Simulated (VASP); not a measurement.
Single-point calculation of Y

System: Y (slab, 4 atoms in the cell).
Method: Kohn-Sham DFT of a periodic cell, PBE, VASP PAW PBE potentials, minimal, no spin polarisation (VASP 6.6.1).

The structure derives from an entry of the Crystallography Open Database. It belongs to a series of runs on one base structure; here: scf = ALGO=Fast IMIX=4 AMIX=0.4 BMIX=1.0 MAXMIX=-45 NELMDL=-5 EDIFF=1e-06 NELM=100 empty=12; the (1 1 1) slab of Y, cut from the database cell, not relaxed.

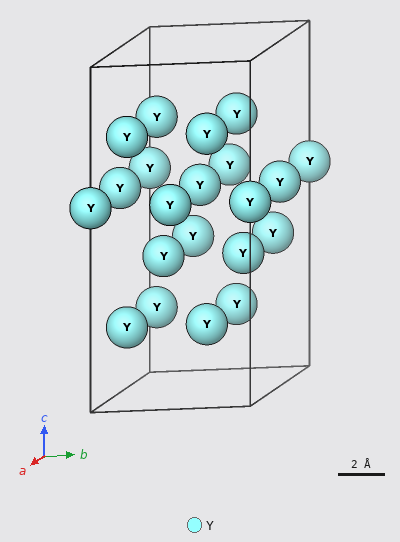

The structure as given in the input (spheres-only view of the 2 × 2 repeat of the cell, with the vacuum cut short, seen slightly off an axis).

### INCAR
```
SYSTEM = Y
PREC = Accurate
ENCUT = 500
EDIFF = 1E-6
ISMEAR = 0
SIGMA = 0.05
LREAL = .False.
LASPH = .True.
NELM = 100
ALGO = Fast
ISIF = 2
LWAVE = .False.
LCHARG = .False.
LDIPOL = .True.
IDIPOL = 3
DIPOL = 0.5 0.5 0.500
GGA = PE
NBANDS = 34
IMIX = 4
AMIX = 0.4
BMIX = 1.0
MAXMIX = -45
NELMDL = -5
```

### KPOINTS
```
regular mesh
0
Gamma
  6 6 1
  0 0 0
```

### POSCAR
```
Y
1.0
    3.5143207025      0.0000000000      0.0000000000
   -1.7571603512      3.0434910054      0.0000000000
    0.0000000000      0.0000000000     23.6082925136
Y
4
Direct
    0.6666666667      0.3333333333      0.3176849828
    0.3333333333      0.6666666667      0.4392283276
    0.0000000000      0.0000000000      0.5607716724
    0.6666666667      0.3333333333      0.6823150172
```

Launched with:
```bash
cat potpaw_PBE.64/Y_sv/POTCAR > POTCAR
mpirun -np 1 vasp_std > vasp.out
```

### OSZICAR
```
N       E                     dE             d eps       ncg     rms          rms(c)
DAV:   1     0.230490569171E+03    0.23049E+03   -0.20683E+04   532   0.109E+03
DAV:   2     0.164360376395E+01   -0.22885E+03   -0.22060E+03   562   0.290E+02
DAV:   3    -0.239726227366E+02   -0.25616E+02   -0.24986E+02   816   0.515E+01
DAV:   4    -0.266643156314E+02   -0.26917E+01   -0.26741E+01   790   0.181E+01
DAV:   5    -0.268047222494E+02   -0.14041E+00   -0.14037E+00   710   0.348E+00    0.513E+01
RMM:   6    -0.280897419832E+02   -0.12850E+01   -0.54274E+00   639   0.615E+00    0.417E+01
RMM:   7    -0.296439615659E+02   -0.15542E+01   -0.42549E+00   644   0.561E+00    0.443E+01
RMM:   8    -0.247923021574E+02    0.48517E+01   -0.10338E+00   549   0.391E+00    0.107E+01
RMM:   9    -0.243805009319E+02    0.41180E+00   -0.52073E-01   733   0.210E+00    0.725E+00
RMM:  10    -0.243782302537E+02    0.22707E-02   -0.93406E-02   871   0.884E-01    0.692E+00
RMM:  11    -0.243499280866E+02    0.28302E-01   -0.27705E-02   785   0.570E-01    0.582E+00
RMM:  12    -0.242784742795E+02    0.71454E-01   -0.98296E-02   768   0.153E+00    0.265E+00
RMM:  13    -0.242748252425E+02    0.36490E-02   -0.14221E-02   800   0.455E-01    0.207E+00
RMM:  14    -0.242700111313E+02    0.48141E-02   -0.96807E-03   792   0.295E-01    0.115E+00
RMM:  15    -0.242692411508E+02    0.76998E-03   -0.50479E-03   809   0.192E-01    0.707E-01
RMM:  16    -0.242689719430E+02    0.26921E-03   -0.48870E-03   779   0.309E-01    0.186E-01
RMM:  17    -0.242689703770E+02    0.15660E-05   -0.12976E-03   824   0.118E-01    0.891E-02
RMM:  18    -0.242689793374E+02   -0.89604E-05   -0.63755E-04   872   0.693E-02    0.152E-01
RMM:  19    -0.242690851378E+02   -0.10580E-03   -0.51790E-04   758   0.869E-02    0.772E-02
RMM:  20    -0.242691269994E+02   -0.41862E-04   -0.17990E-04   779   0.389E-02    0.165E-02
RMM:  21    -0.242691929638E+02   -0.65964E-04   -0.10295E-04   780   0.273E-02    0.366E-02
RMM:  22    -0.242692812429E+02   -0.88279E-04   -0.72982E-05   761   0.228E-02    0.128E-02
RMM:  23    -0.242693172944E+02   -0.36051E-04   -0.44228E-05   733   0.151E-02    0.198E-02
RMM:  24    -0.242693489909E+02   -0.31697E-04   -0.23919E-05   693   0.154E-02    0.787E-03
RMM:  25    -0.242693552485E+02   -0.62576E-05   -0.13144E-05   619   0.784E-03    0.456E-03
RMM:  26    -0.242693604234E+02   -0.51749E-05   -0.70787E-06   495   0.549E-03    0.230E-03
RMM:  27    -0.242693631783E+02   -0.27549E-05   -0.55213E-06   434   0.448E-03    0.252E-03
RMM:  28    -0.242693644302E+02   -0.12519E-05   -0.30627E-06   414   0.345E-03    0.292E-03
RMM:  29    -0.242693650519E+02   -0.62173E-06   -0.19826E-06   354   0.286E-03
   1 F= -.24269365E+02 E0= -.24258853E+02  d E =-.210245E-01
```

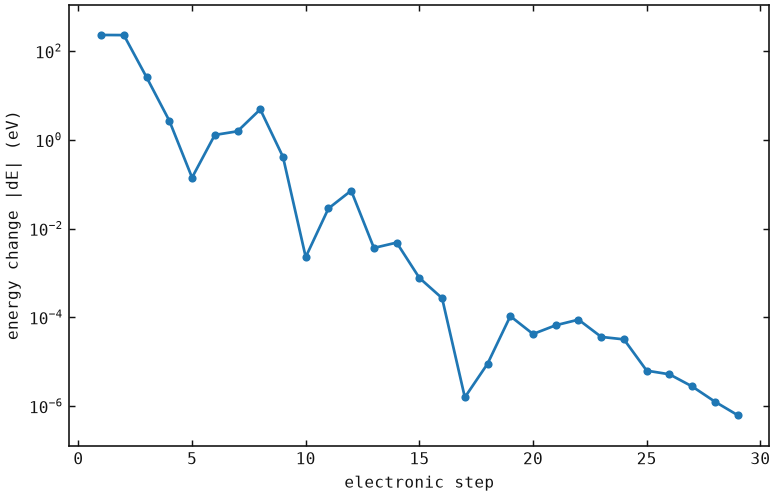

Convergence of the self-consistent field: energy change |dE| against the electronic step. It takes 29 electronic steps. The density is held fixed in the first few steps, and dE rises again when its update begins.

### Parts of OUTCAR
```
SYSTEM = Y
   PREC = Accurate
   ENCUT = 500
   EDIFF = 1E-6
   ISMEAR = 0
   LREAL = .False.
   LASPH = .True.
   NELM = 100
   ISIF = 2
   GGA = PE
   IMIX = 4
   AMIX = 0.4
   NELMDL = -5

 Found      7 irreducible k-points:

 Following reciprocal coordinates:
            Coordinates               Weight
  0.000000  0.000000  0.000000      1.000000
  0.166667 -0.000000  0.000000      6.000000
  0.333333 -0.000000  0.000000      6.000000
  0.500000 -0.000000  0.000000      3.000000
  0.166667  0.166667  0.000000      6.000000
  0.333333  0.166667  0.000000     12.000000
   k-points           NKPTS =      7   k-points in BZ     NKDIM =      7   number of bands    NBANDS=     34
   number of dos      NEDOS =    301   number of ions     NIONS =      4
   total plane-waves  NPLWV = 141120
   dimension x,y,z NGX =    28 NGY =   28 NGZ =  180
   dimension x,y,z NGXF=    56 NGYF=   56 NGZF=  360
   ions per type =               4
   NGX,Y,Z   is equivalent  to a cutoff of  13.25, 13.25, 12.68 a.u.
   NGXF,Y,Z  is equivalent  to a cutoff of  26.49, 26.49, 25.35 a.u.
 SYSTEM =  Y
   PREC   = accura    normal or accurate (medium, high low for compatibility)
   ISTART =      0    job   : 0-new  1-cont  2-samecut
   ICHARG =      2    charge: 1-file 2-atom 10-const
   ISPIN  =      1    spin polarized calculation?
   LNONCOLLINEAR =      F non collinear calculations
   LSORBIT =      F    spin-orbit coupling
   LASPH  =      T    aspherical Exc in radial PAW
   ENCUT  =  500.0 eV  36.75 Ry    6.06 a.u.   6.41  6.41 43.04*2*pi/ulx,y,z
   NELM   =    100;   NELMIN=  2; NELMDL= -5     # of ELM steps
   EDIFF  = 0.1E-05   stopping-criterion for ELM
   LREAL  =      F    real-space projection
   EDIFFG = 0.1E-04   stopping-criterion for IOM
   NSW    =      0    number of steps for IOM
   IBRION =     -1    ionic relax: 0-MD 1-quasi-New 2-CG
   NFREE  =      0    steps in history (QN), initial steepest desc. (CG)
   ISIF   =      2    stress and relaxation
   ISYM   =      2    0-nonsym 1-usesym 2-fastsym
   POTIM  = 0.5000    time-step for ionic-motion
   TEBEG  =    0.0;   TEEND  =   0.0 temperature during run
   PSTRESS=    0.0 pullay stress
   NELECT =      44.0000    total number of electrons
   NUPDOWN=      -1.0000    fix difference up-down
   EMIN   =  10.00;   EMAX   =-10.00  energy-range for DOS
   EFERMI =   0.00;   METHOD = LEGACY
   ISMEAR =     0;   SIGMA  =   0.05  broadening in eV -4-tet -1-fermi 0-gaus
   EFERMI_NEDOS =   21; number of points for ismear=-14 and -15
   IALGO  =     68    algorithm
   IMIX   =      4    mixing-type and parameters
     AMIX     =   0.40;   BMIX     =  1.00
     AMIX_MAG =   1.60;   BMIX_MAG =  1.00
  volume/ion in A,a.u.               =      63.13       426.00
  Fermi-wavevector in a.u.,A,eV,Ry     =   0.914393  1.727953 11.376038  0.836115
  Thomas-Fermi vector in A             =   2.039015
   LORBIT       =      0    0 simple, 1 ext, 2 COOP (PROOUT), +10 PAW based schemes
   GGA     = PE    functional components
   LHFCALC =     F    Hartree Fock is set to
   AEXX    =    0.0000 exact exchange contribution
   IVDW    =     0    specifies the selected vdW correction
   LEPSILON=     F    determine dielectric tensor
   LRPA    =     F    only Hartree local field effects (RPA)
 non-spin polarized calculation
 RMM-DIIS sequential band-by-band and
 Gauss-broadening in eV      SIGMA  =   0.05
  energy-cutoff  :      500.00
  volume of cell :      252.51
 maximum number of plane-waves:      6465
 NGX is ok and might be reduce to    28
   NGX = 13   NGY = 13   NGZ = 87

 dipolmoment           0.000000      0.000000     -0.000000 electrons x Angstroem

 number of electron      44.0000000 magnetization

 dipolmoment           0.000000      0.000000      0.000000 electrons x Angstroem

 Free energy of the ion-electron system (eV)
  ---------------------------------------------------
  ext. energy  EPLUGINS =         0.00000000
  ---------------------------------------------------
  free energy    TOTEN  =       -24.26936505 eV

  energy without entropy =      -24.24834058  energy(sigma->0) =      -24.25885281

 E-fermi :   0.1731     XC(G=0):  -5.4862     alpha+bet : -4.8359

 val. band max:        0.1651897956   @ k =   0.5000  -0.0000   0.0000
 cond. band min:       0.1937342099   @ k =   0.3333  -0.0000   0.0000
 fundamental gap:      0.0285444143
 Fermi energy:         0.1730942938

 k-point     1 :       0.0000    0.0000    0.0000
  band No.  band energies     occupation
      1     -42.7862      2.00000
      2     -42.7862      2.00000
      3     -42.2795      2.00000
      4     -42.2372      2.00000
      5     -22.9020      2.00000
      6     -22.8770      2.00000
      7     -22.4879      2.00000
      8     -22.4879      2.00000
      9     -22.4878      2.00000
     10     -22.4878      2.00000
     11     -22.4123      2.00000
     12     -22.0915      2.00000
     13     -22.0144      2.00000
     14     -22.0144      2.00000
     15     -21.9695      2.00000
     16     -21.9695      2.00000
     17      -4.3855      2.00000
     18      -3.7517      2.00000
     19      -2.8853      2.00000
     20      -2.0991      2.00000
     21       0.2411      0.05444
     22       0.2614      0.01254
     23       0.8472      0.00000
     24       1.0646      0.00000
     25       1.7323      0.00000
     26       1.8516      0.00000
     27       1.8516      0.00000
     28       1.9262      0.00000
     29       1.9262      0.00000
     30       2.2019      0.00000
     31       2.2019      0.00000
     32       2.2116      0.00000
     33       2.2116      0.00000
     34       3.8476      0.00000

 k-point     2 :       0.1667   -0.0000    0.0000
  band No.  band energies     occupation
      1     -42.7724      2.00000
      2     -42.7724      2.00000
      3     -42.2633      2.00000
      4     -42.2260      2.00000
      5     -22.8706      2.00000
      6     -22.8551      2.00000
      7     -22.6293      2.00000
      8     -22.6245      2.00000
      9     -22.5187      2.00000
     10     -22.5186      2.00000
     11     -22.3900      2.00000
     12     -22.1672      2.00000
     13     -22.0929      2.00000
     14     -22.0709      2.00000
     15     -22.0499      2.00000
     16     -21.9947      2.00000
     17      -3.7655      2.00000
     18      -3.1535      2.00000
     19      -2.3044      2.00000
     20      -1.5067      2.00000
     21       0.2328      0.09144
     22       0.2713      0.00547
     23       0.4522      0.00000
     24       0.8544      0.00000
     25       1.2289      0.00000
     26       1.2408      0.00000
     27       1.5172      0.00000
     28       1.8440      0.00000
     29       2.1893      0.00000
     30       2.3755      0.00000
     31       2.3987      0.00000
     32       2.6324      0.00000
     33       2.7411      0.00000
     34       3.0305      0.00000

 k-point     3 :       0.3333   -0.0000    0.0000
  band No.  band energies     occupation
      1     -42.7447      2.00000
      2     -42.7447      2.00000
      3     -42.2293      2.00000
      4     -42.2050      2.00000
      5     -22.8899      2.00000
      6     -22.8868      2.00000
      7     -22.8155      2.00000
      8     -22.8077      2.00000
      9     -22.5796      2.00000
     10     -22.5793      2.00000
     11     -22.4412      2.00000
     12     -22.3921      2.00000
     13     -22.2409      2.00000
     14     -22.1177      2.00000
     15     -22.1012      2.00000
     16     -22.0468      2.00000
     17      -2.3675      2.00000
     18      -1.9540      2.00000
     19      -1.4249      2.00000
     20      -0.8108      2.00000
     21      -0.3496      2.00000
     22      -0.1550      2.00000
     23       0.1937      0.55936
     24       0.5970      0.00000
     25       0.6629      0.00000
     26       1.0711      0.00000
     27       1.4379      0.00000
     28       1.8326      0.00000
     29       2.2863      0.00000
     30       2.7255      0.00000
     31       2.7552      0.00000
     32       2.7950      0.00000
     33       3.6007      0.00000
     34       4.2556      0.00000

 k-point     4 :       0.5000   -0.0000    0.0000
  band No.  band energies     occupation
      1     -42.7308      2.00000
      2     -42.7308      2.00000
      3     -42.2102      2.00000
      4     -42.1964      2.00000
      5     -23.0116      2.00000
      6     -23.0107      2.00000
      7     -22.8008      2.00000
      8     -22.7953      2.00000
      9     -22.6097      2.00000
     10     -22.6093      2.00000
     11     -22.5352      2.00000
     12     -22.4843      2.00000
     13     -22.2287      2.00000
     14     -22.1505      2.00000
     15     -22.1277      2.00000
     16     -22.0732      2.00000
     17      -1.6363      2.00000
     18      -1.5166      2.00000
     19      -1.2290      2.00000
     20      -1.2057      2.00000
     21      -0.6315      2.00000
     22      -0.3436      2.00000
     23       0.1652      1.17691
     24       0.8762      0.00000
     25       1.0681      0.00000
     26       1.4333      0.00000
     27       1.5490      0.00000
     28       1.8939      0.00000
     29       2.0700      0.00000
     30       2.6632      0.00000
     31       3.1834      0.00000
     32       3.3707      0.00000
     33       3.7306      0.00000
     34       5.1131      0.00000

 k-point     5 :       0.1667    0.1667    0.0000
  band No.  band energies     occupation
      1     -42.7517      2.00000
      2     -42.7516      2.00000
      3     -42.2382      2.00000
      4     -42.2100      2.00000
      5     -22.8308      2.00000
      6     -22.8268      2.00000
      7     -22.7932      2.00000
      8     -22.7920      2.00000
      9     -22.5940      2.00000
     10     -22.5917      2.00000
     11     -22.3944      2.00000
     12     -22.3120      2.00000
     13     -22.2289      2.00000
     14     -22.1084      2.00000
     15     -22.0989      2.00000
     16     -22.0589      2.00000
     17      -2.7047      2.00000
     18      -2.1743      2.00000
     19      -1.4168      2.00000
     20      -0.6477      2.00000
     21      -0.1301      2.00000
     22       0.1615      1.25712
     23       0.2016      0.41968
     24       0.4441      0.00000
     25       0.5865      0.00000
     26       0.6501      0.00000
     27       1.2029      0.00000
     28       1.9577      0.00000
     29       2.2265      0.00000
     30       2.3258      0.00000
     31       2.4370      0.00000
     32       3.2224      0.00000
     33       3.2339      0.00000
     34       3.4251      0.00000

 k-point     6 :       0.3333    0.1667    0.0000
  band No.  band energies     occupation
      1     -42.7308      2.00000
      2     -42.7308      2.00000
      3     -42.2103      2.00000
      4     -42.1963      2.00000
      5     -22.9468      2.00000
      6     -22.9456      2.00000
      7     -22.7923      2.00000
      8     -22.7884      2.00000
      9     -22.6836      2.00000
     10     -22.6808      2.00000
     11     -22.4787      2.00000
     12     -22.4361      2.00000
     13     -22.2459      2.00000
     14     -22.2067      2.00000
     15     -22.1428      2.00000
     16     -22.1087      2.00000
     17      -1.3787      2.00000
     18      -1.2009      2.00000
     19      -0.9469      2.00000
     20      -0.5277      2.00000
     21      -0.2722      2.00000
     22      -0.0977      2.00000
     23       0.1289      1.78903
     24       0.5133      0.00000
     25       0.6539      0.00000
     26       0.9475      0.00000
     27       1.1263      0.00000
     28       1.5615      0.00000
     29       1.6294      0.00000
     30       2.5642      0.00000
     31       2.9758      0.00000
     32       3.4285      0.00000
     33       3.5053      0.00000
     34       4.0300      0.00000

 [... further k-points ...]

------------------------ aborting loop because EDIFF is reached ----------------------------------------

 vacuum level on the upper side and lower side of the slab       (xc-potential included)        -0.180        -0.180

  FORCE on cell =-STRESS in cart. coord.  units (eV):
  Direction    XX          YY          ZZ          XY          YZ          ZX
  --------------------------------------------------------------------------------------
  -------------------------------------------------------------------------------------
  Total        0.8110766      0.8110766      0.3488425      0.0000000      0.0000000     -0.0000000
  in kB        5.1462926      5.1462926      2.2134106      0.0000000      0.0000000     -0.0000000
  external PRESSURE =       4.1686652 kB  Pullay stress =       0.0000000 kB

 VOLUME and BASIS-vectors are now :
 -----------------------------------------------------------------------------
  energy-cutoff  :      500.00
  volume of cell :      252.51
      direct lattice vectors                 reciprocal lattice vectors
     3.514320703  0.000000000  0.000000000     0.284550013  0.164285026  0.000000000
    -1.757160351  3.043491005  0.000000000     0.000000000  0.328570053  0.000000000
     0.000000000  0.000000000 23.608292514     0.000000000  0.000000000  0.042357998

 POSITION                                       TOTAL-FORCE (eV/Angst)
 -----------------------------------------------------------------------------------
      1.75716      1.01450      7.50000         0.000000     -0.000000      0.031749
     -0.00000      2.02899     10.36943         0.000000     -0.000000     -0.219533
      0.00000      0.00000     13.23886        -0.000000      0.000000      0.219533
      1.75716      1.01450     16.10829        -0.000000      0.000000     -0.031749
 -----------------------------------------------------------------------------------
    total drift:                               -0.000000      0.000000      0.000002

  FREE ENERGIE OF THE ION-ELECTRON SYSTEM (eV)
  ---------------------------------------------------
  free  energy   TOTEN  =       -24.2693650519 eV

  energy  without entropy=      -24.2483405759  energy(sigma->0) =      -24.25885281

 vacuum level on the upper side and lower side of the slab         3.142         3.142
```

### CONTCAR
```
Y
   1.00000000000000
     3.5143207025000001    0.0000000000000000    0.0000000000000000
    -1.7571603512000000    3.0434910053999999    0.0000000000000000
     0.0000000000000000    0.0000000000000000   23.6082925135999986
  Y
     4
Direct
     0.6666666667000030    0.3333333332999970    0.3176849828000030
     0.3333333332999970    0.6666666667000030    0.4392283275999986
     0.0000000000000000    0.0000000000000000    0.5607716724000014
     0.6666666667000030    0.3333333332999970    0.6823150171999970

  0.00000000E+00  0.00000000E+00  0.00000000E+00
  0.00000000E+00  0.00000000E+00  0.00000000E+00
  0.00000000E+00  0.00000000E+00  0.00000000E+00
  0.00000000E+00  0.00000000E+00  0.00000000E+00
```

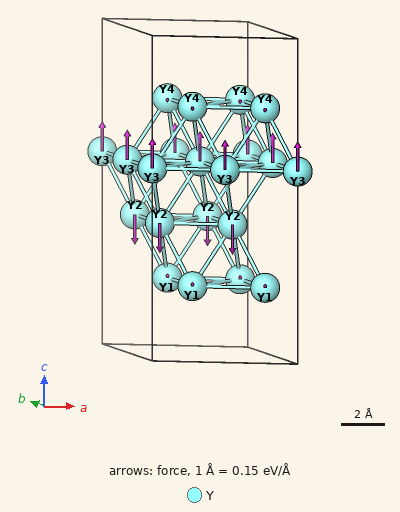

Forces on the atoms as pink arrows (ball-and-stick view of the 2 × 2 repeat of the cell, with the vacuum cut short, seen slightly off an axis; atoms are numbered from 1 in the order of the input). The largest act on Y2, Y3 (0.22 eV/Å). The geometry is not a stationary point of this energy.

### Summary

```tsv
quantity	value
outcome	converged
electrons treated	44
free energy	−24.2694 eV
Fermi energy	0.173 eV
gap on the k-point mesh	none (metallic)
largest force (length of the vector)	0.220 eV/Å
hardware	1 thread of Intel Xeon (Sapphire Rapids), 64 GiB of memory available, shared host
wall time	2.2 min
peak memory	0.36 GiB
```
